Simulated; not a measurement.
**CH₄BClSi: geometry relaxation**

System: CH₄BClSi.
Method: RKS PBE0-D4/def2-TZVP.

Figures and captions count atoms from 1; the log counts them from 0 in places.

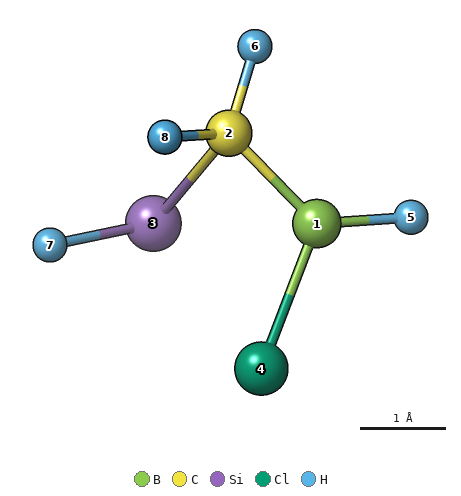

Figure 1. The input geometry (ball-and-stick view, seen at a tilt; atoms are numbered from 1 in the order of the input). Bond lengths as drawn: B–C 1.50 Å, B–Cl 1.84 Å, B–H 1.21 Å, C–H 1.10 to 1.11 Å, C–Si 2.11 Å and H–Si 1.54 Å.

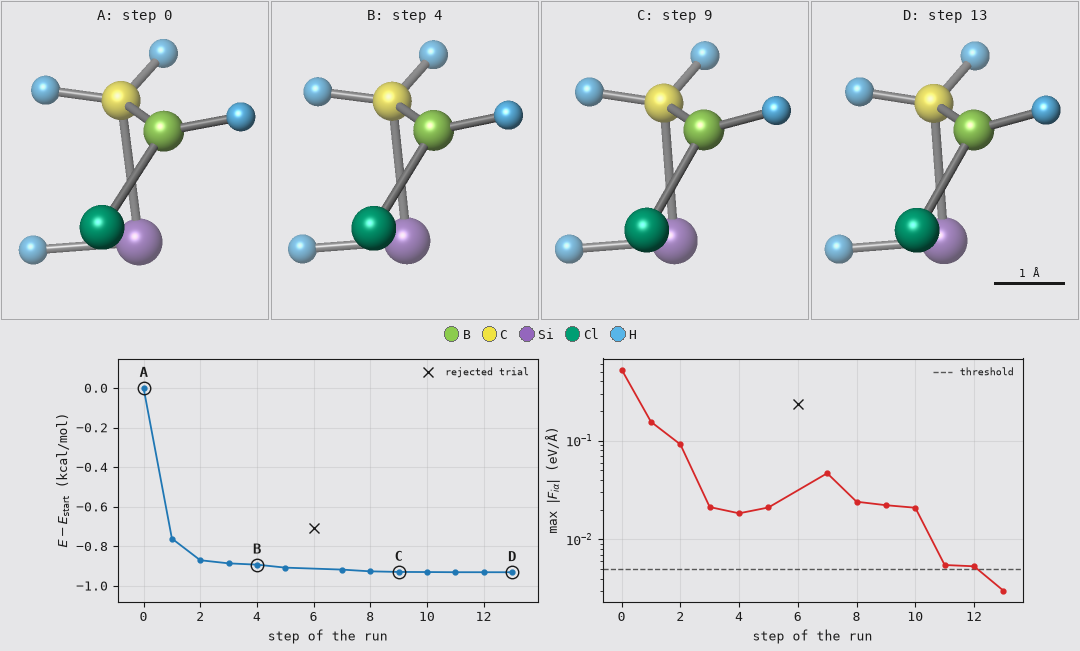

Figure 2. Frames of the relaxation (ball-and-stick view, seen at a tilt) above the curves, on which the letters mark them (the first geometry is step 0 here and step 1 in the log).

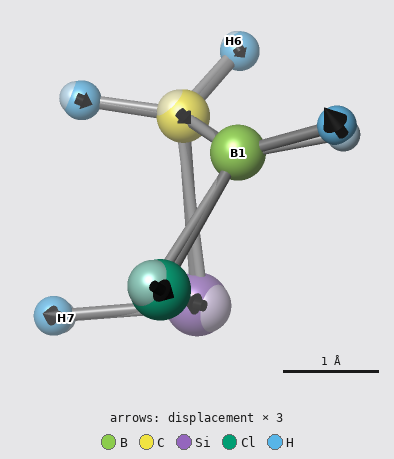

Figure 3. Start (faint) and end (solid) with the displacements as black arrows, magnified 3 times (ball-and-stick view, seen at a tilt). The two geometries are laid on each other by the best rigid fit. Over 13 geometry steps the energy falls by 0.93 kcal/mol. Largest force component: 0.52 eV/Å at the start, 0.003 eV/Å at the end. The line search rejected the trial step at point 6 (counted from 0) and went back. H5 moves most after the best rigid fit: 0.14 Å. By element the largest moves are H 0.14 Å, Cl 0.11 Å, Si 0.09 Å, C 0.06 Å, B 0.02 Å. Distances before and after: C2–Si3 2.106 → 2.046 Å, B1–Cl4 1.841 → 1.818 Å, Si3–H7 1.543 → 1.521 Å, B1–H5 1.210 → 1.189 Å. Among the angles that change: B1–C2–Si3 81.5° → 86.4°, C2–Si3–H7 88.8° → 91.3°, B1–C2–H8 121.7° → 119.4°. (Atoms are counted from 1 in the order of the input.)

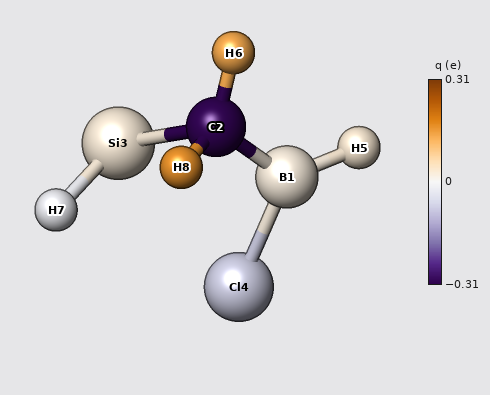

Figure 4. Mulliken charges, as the colour of each atom (ball-and-stick view, seen at a tilt; atoms are numbered from 1 in the order of the input). By element: B +0.02, C −0.30, Si +0.03, Cl −0.07 and H −0.02 to +0.17 e.

The input and output of the run follow.

### Input file
```yaml
crystal:
  periodic: [false, false, false]
  atoms:
    - {symbol: B, position_ang: [-0.706074, 0.940497, -0.584698]}
    - {symbol: C, position_ang: [0.577497, 0.874171, 0.189915]}
    - {symbol: Si, position_ang: [-0.109716, -1.081873, 0.560997]}
    - {symbol: Cl, position_ang: [-0.881747, -0.372837, -1.862655]}
    - {symbol: H, position_ang: [-1.734313, 1.522069, -0.322855]}
    - {symbol: H, position_ang: [0.633298, 1.506142, 1.095643]}
    - {symbol: H, position_ang: [1.165485, -1.623600, -0.117737]}
    - {symbol: H, position_ang: [1.546387, 0.714433, -0.308927]}
basis:
  gaussian: {orbitals: def2-TZVP}
hamiltonian: {xc: pbe0, dispersion: d4}
relax: {f_tol: 0.005, max_steps: 200}
```

Command:
```bash
dft run in.yaml --threads 2 --pin off --events-out ev --progress --plain --max-ram 4352MiB
```

### Log
```
Functional definition: PBE0
  name "PBE0"
  cite "Adamo & Barone, J. Chem. Phys. 110, 6158 (1999) doi:10.1063/1.478522"
  cite "Perdew, Burke & Ernzerhof, Phys. Rev. Lett. 77, 3865 (1996) doi:10.1103/PhysRevLett.77.3865"
  parent pbe
  parameter a = 0.25
  parameter kappa = 0.804
  parameter beta = 0.06672455060314922
  exchange = (1 - a)*pbe_x(kappa = kappa, mu = beta*pi^2/3) + a*exact_x
  correlation = pbe_c(beta = beta)
1061 factors; their error is unknown
mean field evaluation 1: about -22161.9924 eV, gradient 5.5e1 eV
mean field evaluation 2: about -22151.1081 eV, gradient 7.7e1 eV
mean field evaluation 4: about -22169.2849 eV, gradient 4.3e0 eV
mean field evaluation 8: about -22169.3362 eV, gradient 7.1e-2 eV
mean field evaluation 16: about -22169.3997 eV, gradient 2.6e-4 eV
mean field -22169.39966227 eV, -814.7104106296 hartree, gradient 3.9e-5 eV, S^2 0.000000; 0 other end points of the search recorded, 0 dependent functions left out
the calculation of the forces begins
reference -22169.39969210 eV, -814.7104117258 hartree; 23, 23 occupied and 137, 137 virtual orbitals, 1061 factors
relax step   1: F+E_penalty+E_count = -22169.57425502 eV  Δ(F+E_penalty+E_count) = +0.000e0 eV  max|allowed force component| = 5.246e-1 eV/Å  Δτ_max = 0.0000 Å  (29 SCF iters, accepted)
these checks for a lower state are left out or cut short: starts, cluster_reference, orbital_swaps, neighbouring_geometries, increment
1061 factors; their error is unknown
mean field -22169.43231162 eV, -814.7116104711 hartree, gradient 1.7e-5 eV, S^2 0.000000; 0 other end points of the search recorded, 0 dependent functions left out
[... from here on the field's lines of each further geometry are left out, up to the last ...]
relax step   2: F+E_penalty+E_count = -22169.60726903 eV  Δ(F+E_penalty+E_count) = -3.301e-2 eV  max|allowed force component| = 1.551e-1 eV/Å  Δτ_max = 0.0294 Å  (32 SCF iters, accepted)
relax step   3: F+E_penalty+E_count = -22169.61201821 eV  Δ(F+E_penalty+E_count) = -4.749e-3 eV  max|allowed force component| = 9.171e-2 eV/Å  Δτ_max = 0.0269 Å  (32 SCF iters, accepted)
relax step   4: F+E_penalty+E_count = -22169.61270265 eV  Δ(F+E_penalty+E_count) = -6.844e-4 eV  max|allowed force component| = 2.128e-2 eV/Å  Δτ_max = 0.0108 Å  (33 SCF iters, accepted)
relax step   5: F+E_penalty+E_count = -22169.61298814 eV  Δ(F+E_penalty+E_count) = -2.855e-4 eV  max|allowed force component| = 1.839e-2 eV/Å  Δτ_max = 0.0062 Å  (33 SCF iters, accepted)
relax step   6: F+E_penalty+E_count = -22169.61364086 eV  Δ(F+E_penalty+E_count) = -6.527e-4 eV  max|allowed force component| = 2.107e-2 eV/Å  Δτ_max = 0.0271 Å  (32 SCF iters, accepted)
relax step   7: F+E_penalty+E_count = -22169.60493438 eV  Δ(F+E_penalty+E_count) = +8.706e-3 eV  max|allowed force component| = 2.370e-1 eV/Å  Δτ_max = 0.0479 Å  (32 SCF iters, rejected (line search))
relax step   8: F+E_penalty+E_count = -22169.61407167 eV  Δ(F+E_penalty+E_count) = -4.308e-4 eV  max|allowed force component| = 4.679e-2 eV/Å  Δτ_max = 0.0239 Å  (32 SCF iters, accepted)
relax step   9: F+E_penalty+E_count = -22169.61445515 eV  Δ(F+E_penalty+E_count) = -3.835e-4 eV  max|allowed force component| = 2.410e-2 eV/Å  Δτ_max = 0.0238 Å  (32 SCF iters, accepted)
relax step  10: F+E_penalty+E_count = -22169.61458409 eV  Δ(F+E_penalty+E_count) = -1.289e-4 eV  max|allowed force component| = 2.221e-2 eV/Å  Δτ_max = 0.0171 Å  (32 SCF iters, accepted)
relax step  11: F+E_penalty+E_count = -22169.61460936 eV  Δ(F+E_penalty+E_count) = -2.528e-5 eV  max|allowed force component| = 2.094e-2 eV/Å  Δτ_max = 0.0118 Å  (33 SCF iters, accepted)
relax step  12: F+E_penalty+E_count = -22169.61464407 eV  Δ(F+E_penalty+E_count) = -3.471e-5 eV  max|allowed force component| = 5.511e-3 eV/Å  Δτ_max = 0.0019 Å  (25 SCF iters, accepted)
relax step  13: F+E_penalty+E_count = -22169.61464640 eV  Δ(F+E_penalty+E_count) = -2.328e-6 eV  max|allowed force component| = 5.347e-3 eV/Å  Δτ_max = 0.0009 Å  (23 SCF iters, accepted)
the calculation of the forces begins
reference -22169.44005017 eV, -814.7118948576 hartree; 23, 23 occupied and 137, 137 virtual orbitals, 1061 factors
relax step  14: F+E_penalty+E_count = -22169.61465093 eV  Δ(F+E_penalty+E_count) = -4.531e-6 eV  max|allowed force component| = 3.030e-3 eV/Å  Δτ_max = 0.0027 Å  (24 SCF iters, accepted)
1061 factors; their error is unknown
mean field -22169.44002034 eV, -814.7118937613 hartree, gradient 2.2e-5 eV, S^2 0.000000; 1 other end points of the search recorded, 0 dependent functions left out
the calculation of the forces begins
reference -22169.44005017 eV, -814.7118948576 hartree; 23, 23 occupied and 137, 137 virtual orbitals, 1061 factors
Total energy: -22169.61468076 eV, -814.7183124135 hartree
Atom 0 at    -0.706539     0.959214    -0.592513 Å, force     0.000577    -0.001472    -0.000688 eV/Å
Atom 1 at     0.538791     0.841815     0.223460 Å, force    -0.000405    -0.001161     0.000659 eV/Å
Atom 2 at    -0.021935    -1.096078     0.563447 Å, force     0.002069     0.003030    -0.002321 eV/Å
Atom 3 at    -0.921390    -0.410164    -1.768875 Å, force    -0.000210    -0.000873    -0.000589 eV/Å
Atom 4 at    -1.683470     1.613005    -0.413913 Å, force    -0.000470     0.000984     0.001471 eV/Å
Atom 5 at     0.598063     1.480729     1.101905 Å, force    -0.000662     0.001057     0.000284 eV/Å
Atom 6 at     1.194211    -1.616257    -0.186676 Å, force    -0.001020    -0.000792     0.000572 eV/Å
Atom 7 at     1.493088     0.706737    -0.277151 Å, force     0.000122    -0.000773     0.000612 eV/Å
Dipole moment:     0.155259     0.223941    -0.031439 e Å
```

### Trajectory as extended XYZ (Å, eV, eV/Å), 14 frames, from step=1 to step=14
```
8
Properties=species:S:1:pos:R:3:forces:R:3 step=1 energy=-22169.57425
B    -0.7061    0.9405   -0.5847   -0.0505   0.0389   0.0849
C     0.5775    0.8742    0.1899    0.0032   0.0430   0.0089
Si   -0.1097   -1.0819    0.5610    0.3827   0.1451  -0.3241
Cl   -0.8817   -0.3728   -1.8627    0.0934   0.2026   0.3913
H    -1.7343    1.5221   -0.3229    0.4195  -0.2489  -0.1073
H     0.6333    1.5061    1.0956   -0.0227  -0.3432  -0.4678
H     1.1655   -1.6236   -0.1177   -0.3010   0.1142   0.1518
H     1.5464    0.7144   -0.3089   -0.5246   0.0482   0.2622
8
Properties=species:S:1:pos:R:3:forces:R:3 step=2 energy=-22169.60727
B    -0.7004    0.9526   -0.5888   -0.0221  -0.1140   0.0483
C     0.5689    0.8739    0.1882   -0.0324  -0.0074   0.0404
Si   -0.0970   -1.0708    0.5488    0.0927   0.0838  -0.1260
Cl   -0.8750   -0.3788   -1.8346    0.0369   0.0930   0.1551
H    -1.7195    1.5177   -0.3266    0.1285  -0.0318  -0.0636
H     0.6275    1.4921    1.0876    0.0106  -0.0838  -0.1430
H     1.1595   -1.6097   -0.1254   -0.0739   0.0311   0.0269
H     1.5269    0.7018   -0.2995   -0.1402   0.0291   0.0619
8
Properties=species:S:1:pos:R:3:forces:R:3 step=3 energy=-22169.61202
B    -0.7022    0.9434   -0.5781    0.0168   0.0432  -0.0917
C     0.5630    0.8703    0.1961   -0.0413  -0.0403   0.0277
Si   -0.0883   -1.0705    0.5416   -0.0043  -0.0110   0.0143
Cl   -0.8715   -0.3888   -1.8137   -0.0095   0.0085   0.0415
H    -1.7063    1.5331   -0.3443   -0.0302  -0.0055   0.0084
H     0.6258    1.4924    1.0848    0.0039   0.0160   0.0391
H     1.1565   -1.6031   -0.1426    0.0211  -0.0029  -0.0078
H     1.5138    0.7022   -0.2940    0.0435  -0.0079  -0.0316
8
Properties=species:S:1:pos:R:3:forces:R:3 step=4 energy=-22169.61270
B    -0.6993    0.9492   -0.5842   -0.0213   0.0096  -0.0063
C     0.5621    0.8687    0.1968   -0.0099  -0.0050   0.0170
Si   -0.0876   -1.0707    0.5392    0.0147  -0.0168   0.0160
Cl   -0.8776   -0.3930   -1.8060    0.0003   0.0007  -0.0085
H    -1.7058    1.5348   -0.3476   -0.0055   0.0140  -0.0094
H     0.6237    1.4885    1.0882    0.0044   0.0130   0.0054
H     1.1603   -1.5999   -0.1446    0.0043  -0.0107  -0.0073
H     1.5150    0.7014   -0.2920    0.0130  -0.0048  -0.0071
8
Properties=species:S:1:pos:R:3:forces:R:3 step=5 energy=-22169.61299
B    -0.7002    0.9507   -0.5845   -0.0184   0.0090  -0.0019
C     0.5604    0.8683    0.1985   -0.0013  -0.0111   0.0153
Si   -0.0832   -1.0732    0.5395    0.0122  -0.0097   0.0176
Cl   -0.8796   -0.3935   -1.8036    0.0002  -0.0017  -0.0085
H    -1.7061    1.5397   -0.3514    0.0034   0.0104  -0.0099
H     0.6226    1.4903    1.0887    0.0028   0.0007  -0.0023
H     1.1632   -1.6043   -0.1468    0.0011   0.0013  -0.0074
H     1.5137    0.7009   -0.2907   -0.0002   0.0011  -0.0029
8
Properties=species:S:1:pos:R:3:forces:R:3 step=6 energy=-22169.61364
B    -0.7032    0.9549   -0.5855   -0.0091   0.0085   0.0013
C     0.5537    0.8637    0.2052    0.0142  -0.0203   0.0174
Si   -0.0679   -1.0822    0.5435    0.0179   0.0133   0.0057
Cl   -0.8879   -0.3981   -1.7925   -0.0079  -0.0073  -0.0122
H    -1.7037    1.5606   -0.3685    0.0185  -0.0025  -0.0065
H     0.6187    1.4913    1.0918   -0.0025  -0.0138  -0.0098
H     1.1737   -1.6095   -0.1580   -0.0100   0.0109   0.0005
H     1.5074    0.6984   -0.2862   -0.0211   0.0112   0.0036
8
Properties=species:S:1:pos:R:3:forces:R:3 step=7 energy=-22169.60493 accepted=F
B    -0.6962    0.9556   -0.5913   -0.0753  -0.1186   0.0186
C     0.5498    0.8396    0.2127   -0.0214   0.2370   0.0367
Si   -0.0700   -1.0752    0.5603    0.1372  -0.1079  -0.0837
Cl   -0.8858   -0.4083   -1.7872   -0.0511   0.0624  -0.0288
H    -1.6883    1.5689   -0.3745   -0.0571   0.0444  -0.0397
H     0.6148    1.4707    1.0960    0.0235   0.0295  -0.0049
H     1.1746   -1.5627   -0.1683   -0.0765  -0.1334   0.0712
H     1.4920    0.6904   -0.2981    0.1207  -0.0135   0.0307
8
Properties=species:S:1:pos:R:3:forces:R:3 step=8 energy=-22169.61407
B    -0.7037    0.9571   -0.5884   -0.0304  -0.0070  -0.0202
C     0.5493    0.8581    0.2098    0.0033  -0.0468   0.0228
Si   -0.0506   -1.0828    0.5524   -0.0049  -0.0051  -0.0003
Cl   -0.8988   -0.4027   -1.7861    0.0015   0.0161   0.0099
H    -1.6973    1.5777   -0.3840    0.0077  -0.0008  -0.0025
H     0.6109    1.4818    1.0986    0.0109   0.0239  -0.0118
H     1.1793   -1.6125   -0.1662    0.0030   0.0080  -0.0035
H     1.5017    0.7023   -0.2864    0.0089   0.0117   0.0056
8
Properties=species:S:1:pos:R:3:forces:R:3 step=9 energy=-22169.61445
B    -0.7052    0.9589   -0.5897   -0.0241  -0.0079  -0.0143
C     0.5438    0.8504    0.2175   -0.0004  -0.0167   0.0010
Si   -0.0377   -1.0895    0.5569    0.0078  -0.0086  -0.0044
Cl   -0.9081   -0.4074   -1.7771   -0.0004   0.0199   0.0141
H    -1.6921    1.5953   -0.3992    0.0170  -0.0076  -0.0022
H     0.6067    1.4826    1.1005    0.0027   0.0065  -0.0076
H     1.1873   -1.6125   -0.1771   -0.0081   0.0027   0.0059
H     1.4960    0.7013   -0.2821    0.0055   0.0118   0.0074
8
Properties=species:S:1:pos:R:3:forces:R:3 step=10 energy=-22169.61458
B    -0.7058    0.9604   -0.5914   -0.0222  -0.0160  -0.0066
C     0.5401    0.8447    0.2220   -0.0019  -0.0070  -0.0035
Si   -0.0279   -1.0953    0.5603    0.0088   0.0082  -0.0071
Cl   -0.9164   -0.4100   -1.7709    0.0010   0.0160   0.0111
H    -1.6870    1.6079   -0.4094    0.0134  -0.0048  -0.0029
H     0.6019    1.4816    1.1016    0.0000   0.0022   0.0006
H     1.1930   -1.6149   -0.1831   -0.0064   0.0002   0.0034
H     1.4929    0.7046   -0.2795    0.0072   0.0011   0.0049
8
Properties=species:S:1:pos:R:3:forces:R:3 step=11 energy=-22169.61461
B    -0.7073    0.9591   -0.5911   -0.0027   0.0071  -0.0209
C     0.5379    0.8410    0.2250    0.0007   0.0028  -0.0074
Si   -0.0207   -1.0967    0.5625    0.0015  -0.0105   0.0066
Cl   -0.9220   -0.4116   -1.7674    0.0002   0.0094   0.0108
H    -1.6831    1.6163   -0.4168    0.0053  -0.0089   0.0049
H     0.5986    1.4809    1.1025   -0.0031  -0.0011   0.0048
H     1.1959   -1.6160   -0.1878   -0.0021   0.0000   0.0008
H     1.4915    0.7061   -0.2770    0.0004   0.0011   0.0004
8
Properties=species:S:1:pos:R:3:forces:R:3 step=12 energy=-22169.61464
B    -0.7067    0.9601   -0.5926   -0.0035  -0.0055  -0.0025
C     0.5380    0.8412    0.2244    0.0010   0.0021  -0.0049
Si   -0.0202   -1.0967    0.5630   -0.0016  -0.0021   0.0032
Cl   -0.9226   -0.4113   -1.7670    0.0005   0.0040   0.0014
H    -1.6831    1.6155   -0.4162    0.0042  -0.0004   0.0008
H     0.5977    1.4805    1.1024   -0.0012   0.0012   0.0028
H     1.1955   -1.6168   -0.1879    0.0004   0.0003  -0.0011
H     1.4922    0.7065   -0.2765    0.0002   0.0003   0.0003
8
Properties=species:S:1:pos:R:3:forces:R:3 step=13 energy=-22169.61465
B    -0.7067    0.9599   -0.5926   -0.0035  -0.0053  -0.0031
C     0.5380    0.8411    0.2244    0.0017   0.0029  -0.0027
Si   -0.0202   -1.0965    0.5636    0.0000  -0.0023   0.0001
Cl   -0.9223   -0.4108   -1.7677    0.0001   0.0030   0.0021
H    -1.6832    1.6150   -0.4157    0.0037   0.0000   0.0009
H     0.5977    1.4807    1.1023   -0.0014   0.0002   0.0022
H     1.1952   -1.6169   -0.1878   -0.0013   0.0011   0.0007
H     1.4922    0.7065   -0.2767    0.0008   0.0004  -0.0001
8
Properties=species:S:1:pos:R:3:forces:R:3 step=14 energy=-22169.61465
B    -0.7065    0.9592   -0.5925    0.0006  -0.0015  -0.0007
C     0.5388    0.8418    0.2235   -0.0004  -0.0012   0.0007
Si   -0.0219   -1.0961    0.5634    0.0021   0.0030  -0.0023
Cl   -0.9214   -0.4102   -1.7689   -0.0002  -0.0009  -0.0006
H    -1.6835    1.6130   -0.4139   -0.0005   0.0010   0.0015
H     0.5981    1.4807    1.1019   -0.0007   0.0011   0.0003
H     1.1942   -1.6163   -0.1867   -0.0010  -0.0008   0.0006
H     1.4931    0.7067   -0.2772    0.0001  -0.0008   0.0006
```

### Key numbers

| quantity | value |
| --- | --- |
| outcome | converged |
| total energy | −22169.6147 eV |
| mean-field energy | −22169.4401 eV |
| dispersion energy | −0.1746 eV |
| SCF solution under orbital rotations | stable |
| largest force (length of the vector) at the end | 0.004 eV/Å |
| dipole moment | 1.32 D |
| hardware | 2 threads of Arm Neoverse V1, 23 GiB of memory available, shared host |
| wall time | 55 s (CPU time 1.8 min) |
| peak memory | 0.34 GiB |
